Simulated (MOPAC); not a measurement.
**C7H14O (3-heptanone): PM6-DH2**

Wanted: a geometry optimisation of C7H14O (3-heptanone). 

Program for the calculation: MOPAC 23.2.5.

20 further runs of the same task are left out: 3 that didn't finish, 17 set aside as unsound or not needed.

**Experimental background.**

From CRC Handbook of Chemistry and Physics, for the gas at 298.15 K: heat of formation -71 kcal/mol.

How close the calculation comes is told below.

## 1. Starting point

C7H14O: 22 atoms, total charge 0, spin state singlet. As SMILES, `CCCCC(=O)CC`. All atoms were displaced at random from a relaxed shape. The run starts from this shape.

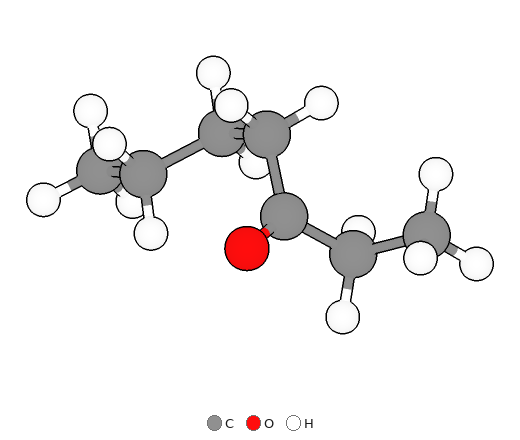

The structure, seen from a chosen angle (carbon grey, oxygen red, hydrogen white).

## 2. A structure relaxation at PM6-DH2

The input, run.mop:

```
DISP CYCLES=300 PRECISE BONDS GNORM=0.01 PM6-DH2 THREADS=1 AUX(PRECISION=6)
C7H14O optimise

C     -0.639387 +1    -3.111918 +1     0.791981 +1
C      0.250991 +1    -1.855965 +1     0.755339 +1
C     -0.615698 +1    -0.606738 +1     0.952035 +1
C      0.246325 +1     0.679971 +1     0.936224 +1
C      0.962076 +1     0.862847 +1    -0.379670 +1
O      2.108889 +1     0.589571 +1    -0.528301 +1
C      0.090327 +1     1.426438 +1    -1.498599 +1
C      0.197952 +1     2.965587 +1    -1.446902 +1
H     -0.020186 +1    -4.014698 +1     0.653775 +1
H     -1.178295 +1    -3.201303 +1     1.731745 +1
H     -1.358036 +1    -3.098354 +1    -0.030453 +1
H      0.958543 +1    -1.908326 +1     1.560898 +1
H      0.775492 +1    -1.810406 +1    -0.178494 +1
H     -1.133101 +1    -0.662459 +1     1.902056 +1
H     -1.346619 +1    -0.560677 +1     0.155614 +1
H     -0.401585 +1     1.538540 +1     1.113673 +1
H      0.985638 +1     0.605860 +1     1.741890 +1
H     -0.931641 +1     1.110738 +1    -1.369824 +1
H      0.477194 +1     1.041352 +1    -2.450113 +1
H     -0.175026 +1     3.324956 +1    -0.517699 +1
H      1.225293 +1     3.260976 +1    -1.586303 +1
H     -0.394613 +1     3.383312 +1    -2.269782 +1
```

Command:

```console
$ mopac run.mop
```

run.out:

```text
MOPAC v23.2.5
PM6-DH2 CALCULATION RESULTS
[...]
 *  GNORM      - EXIT WHEN GRADIENT NORM DROPS BELOW 0.010
[...]
           Empirical Formula: C7 H14 O  =    22 atoms
      MOLECULAR POINT GROUP   :   C1
[...]
 CYCLE:     1 TIME:   0.008 TIME LEFT:  2.00D  GRAD.:    97.010 HEAT: -68.84778
[...]
 CYCLE:   179 TIME:   0.004 TIME LEFT:  2.00D  GRAD.:     0.016 HEAT: -72.96010
[...]
     SCF FIELD WAS ACHIEVED
[...]
                              SUM =        -72.96010 KCAL/MOL = FINAL HEAT OF FORMATION
          TOTAL ENERGY            =      -1340.16721 EV
          ELECTRONIC ENERGY       =      -6635.52569 EV
          CORE-CORE REPULSION     =       5295.35848 EV
          COSMO AREA              =        171.84 SQUARE ANGSTROMS
          COSMO VOLUME            =        172.18 CUBIC ANGSTROMS
          GRADIENT NORM           =          0.01563          =       0.00333 PER ATOM
          IONIZATION POTENTIAL    =          9.914822 EV
          HOMO LUMO ENERGIES (EV) =         -9.915  0.738
          NO. OF FILLED LEVELS    =         24
          MOLECULAR WEIGHT        =        114.1870         POINT GROUP:  C1
[...]
              NET ATOMIC CHARGES AND DIPOLE CONTRIBUTIONS
  ATOM NO.   TYPE          CHARGE      No. of ELECS.   s-Pop       p-Pop
    1          C          -0.464526        4.4645     1.08206     3.38246
    2          C          -0.228712        4.2287     1.08179     3.14692
    3          C          -0.224859        4.2249     1.08356     3.14129
    4          C          -0.444207        4.4442     1.10924     3.33497
    5          C           0.569175        3.4308     1.11864     2.31218
    6          O          -0.500060        6.5001     1.85143     4.64863
    7          C          -0.402957        4.4030     1.10282     3.30013
    8          C          -0.424526        4.4245     1.07718     3.34735
    9          H           0.148795        0.8512     0.85121
   10          H           0.147624        0.8524     0.85238
   11          H           0.146083        0.8539     0.85392
   12          H           0.135585        0.8644     0.86441
[...]
 DIPOLE           X         Y         Z       TOTAL
 POINT-CHG.    -3.590     0.195     0.386     3.616
 HYBRID         0.050     0.036     0.007     0.062
 SUM           -3.540     0.231     0.393     3.569
[...]
 * JOB ENDED NORMALLY *
[...]
```

Wall time 0.88 s (1 thread of AMD EPYC 9R14 (Zen 4), shared host).

The path in brief:

```
step  energy from the first frame kept (eV)  largest force (eV/Å)
   0                                 0.0000                1.7950
   8                                -0.1647                0.1951
  16                                -0.1687                0.1496
  24                                -0.1702                0.0140
  32                                -0.1705                0.0113
  40                                -0.1711                0.0116
  48                                -0.1713                0.0117
  56                                -0.1718                0.0215
  64                                -0.1726                0.0135
  72                                -0.1730                0.0058
  80                                -0.1730                0.0198
  88                                -0.1733                0.0036
  96                                -0.1735                0.0124
 104                                -0.1746                0.0187
 112                                -0.1751                0.0160
 120                                -0.1756                0.0368
 128                                -0.1767                0.0316
 136                                -0.1772                0.0101
 144                                -0.1775                0.0075
 152                                -0.1779                0.0152
 160                                -0.1783                0.0064
 168                                -0.1783                0.0004
 176                                -0.1783                0.0003
 178                                -0.1783                0.0003
```

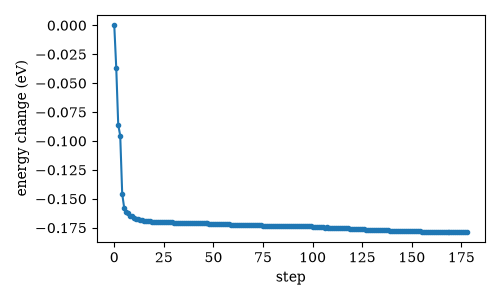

Energy along the run.

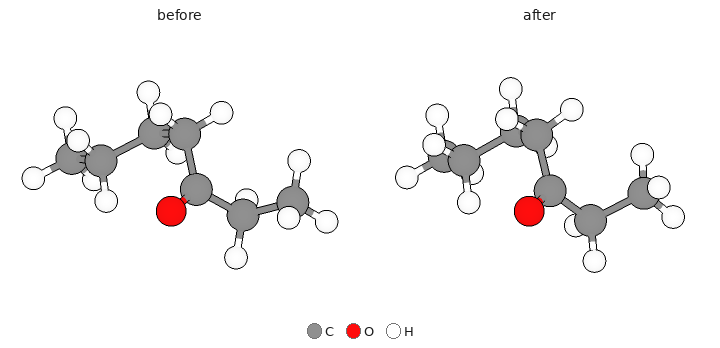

Before and after, at one scale.

After the run. Some bond lengths: C1–C2 1.526 Å, C2–C3 1.535 Å, C3–C4 1.531 Å, C4–C5 1.516 Å, C5–O6 1.212 Å, C5–C7 1.518 Å, C7–C8 1.523 Å, C1–H9 1.097 Å, C1–H10 1.096 Å, C1–H11 1.096 Å, C2–H12 1.109 Å, C2–H13 1.108 Å, C3–H14 1.109 Å, C3–H15 1.108 Å, C4–H16 1.108 Å, C4–H17 1.112 Å. Some angles: C1–C2–C3 111.6°, C2–C3–C4 112.2°, C3–C4–C5 113.0°, C4–C5–O6 120.9°, C4–C5–C7 118.2°, O6–C5–C7 120.9°, C5–C7–C8 112.2°, C1–C2–H12 109.9°, C1–C2–H13 109.8°, C3–C2–H12 109.8°.

## 3. Summary of results

Level: PM6-DH2.

| quantity | value |
| --- | --- |
| total energy at the end | -49.25024 Eh |
| dipole moment | 3.57 D |
| HOMO energy | -9.91 eV |
| LUMO energy | 0.74 eV |
| HOMO–LUMO gap | 10.65 eV |
| dispersion energy | -7.67 kJ/mol |
| heat of formation | -73.0 kcal/mol |

At the final geometry: Some bond lengths: C1–C2 1.526 Å, C2–C3 1.535 Å, C3–C4 1.531 Å, C4–C5 1.516 Å, C5–O6 1.212 Å, C5–C7 1.518 Å, C7–C8 1.523 Å, C1–H9 1.097 Å, C1–H10 1.096 Å, C1–H11 1.096 Å, C2–H12 1.109 Å, C2–H13 1.108 Å, C3–H14 1.109 Å, C3–H15 1.108 Å, C4–H16 1.108 Å, C4–H17 1.112 Å. Some angles: C1–C2–C3 111.6°, C2–C3–C4 112.2°, C3–C4–C5 113.0°, C4–C5–O6 120.9°, C4–C5–C7 118.2°, O6–C5–C7 120.9°, C5–C7–C8 112.2°, C1–C2–H12 109.9°, C1–C2–H13 109.8°, C3–C2–H12 109.8°. The optimisation took 178 steps and changed the energy by -0.178 eV. The measured heat of formation at 298 K is -71.0 kcal/mol (CRC Handbook of Chemistry and Physics); the method is off by -2.0 kcal/mol.
